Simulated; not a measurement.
# Ir (Fm-3m, 1 atom in the cell): heat capacity C_V against temperature, fitted and tested on a withheld row

The database entry behind the starting cell differs from later determinations by our own check (0.1 to 0.3 % short, probably kX units), so it need not match the best structure at ambient conditions.

System: Ir (Fm-3m, 1 atom in the cell), 1 Ir in the cell. Cell as run: a = 2.708, b = 2.708, c = 2.708 Å, angles 60.0, 60.0, 60.0°, 1 atoms. From the study “Ir (Fm-3m, 1 atom in the cell): phonons and vibrational spectra”.

Method: DFT PBEsol, scalar-relativistic, plane waves, PAW; PAW set soft_1. Settings shared by all rows: cutoff 420 eV, 20×20×20 k-mesh, 4×4×4 q-mesh, Methfessel-Paxton occupations, smearing width 0.2 eV, PAW set soft 1. Spin-orbit coupling is left out, which can matter for the heavy elements here. These are harmonic frequencies at zero temperature: anharmonic shifts, linewidths and thermal expansion are left out.

Harmonic thermodynamic functions per atom, from the density of states. Interpolated from a 4×4×4 q mesh.

The table, with one value held back:

```
temperature (K)  heat capacity C_V (J/mol-atom/K)
              0                              0.00
             50                              6.97
            100                             17.07
            200                             22.57
            300                                 ?
            400                             24.32
            500                             24.54
            600                             24.66
            700                             24.74
            800                             24.78
            900                             24.82
           1000                             24.84
```

**Question.** Choose a law, fit it, and give the withheld heat capacity C_V (temperature = 300 K).

**Law.** At high temperature the harmonic heat capacity approaches 3R as C_V = 3R (1 − Θ²/20T² + b/T⁴), a parabola in 1/T², with Θ the second-moment Debye temperature. Only rows above 0.85 × 3R are used. In symbols, C_V = c0 + c1 w + c2 w², w = 10⁴/T², with heat capacity C_V in J/mol-atom/K.

**Fit.** Least squares on 8 rows gives c0 = 24.9415, c1 = -10.1162 and c2 = 2.5215.

```
temperature (K)         w  computed     fit  computed − fit
            200      0.25     22.57  22.570           0.000
            400    0.0625     24.32  24.319           0.001
            500      0.04     24.54  24.541          -0.001
            600  0.027778     24.66  24.662          -0.002
            700  0.020408     24.74  24.736           0.004
            800  0.015625     24.78  24.784          -0.004
            900  0.012346     24.82  24.817           0.003
           1000      0.01     24.84  24.841          -0.001
```

The intercept, 24.94, stands against 3R = 24.94 J/(mol K). From the linear term, Θ = √(−20 × 10⁴ c1 / c0) = 285 K.

**Prediction.** At temperature = 300 K, w = 0.11111, so the law predicts 23.849 J/mol-atom/K. The computed value is 23.84 J/mol-atom/K, 0.009 below the prediction (under 0.1 % of it). The row lies between fitted rows, so this is an interpolation. The miss is 3.5 times the rms residual of the fit, 0.002.

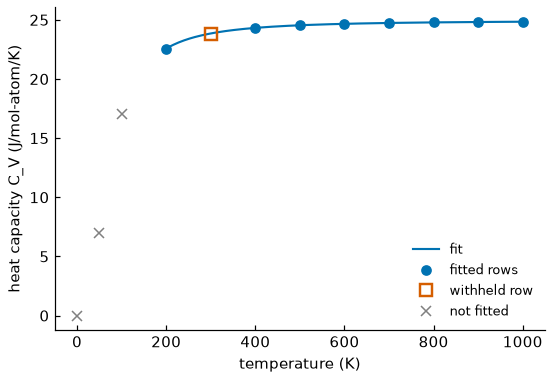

The rows, the fitted law and the withheld row.

Cost of the run (DFPT phonons, PBEsol, Ir, 1 atom, k-mesh 20×20×20, cutoff 420 eV, q-mesh 4×4×4): 2.1 min of wall time on 4 threads of Arm Neoverse V2, shared host.

[Logs are printed without paths, hosts, clocks, repeated set-up lines and the standing remarks that a program may print on its own settings, such as how far it seeks lower states.]

[Hosts, paths, dates, database ids (printed as entryN), source tags and the programs' standing remarks are cut or masked in the printed files.]
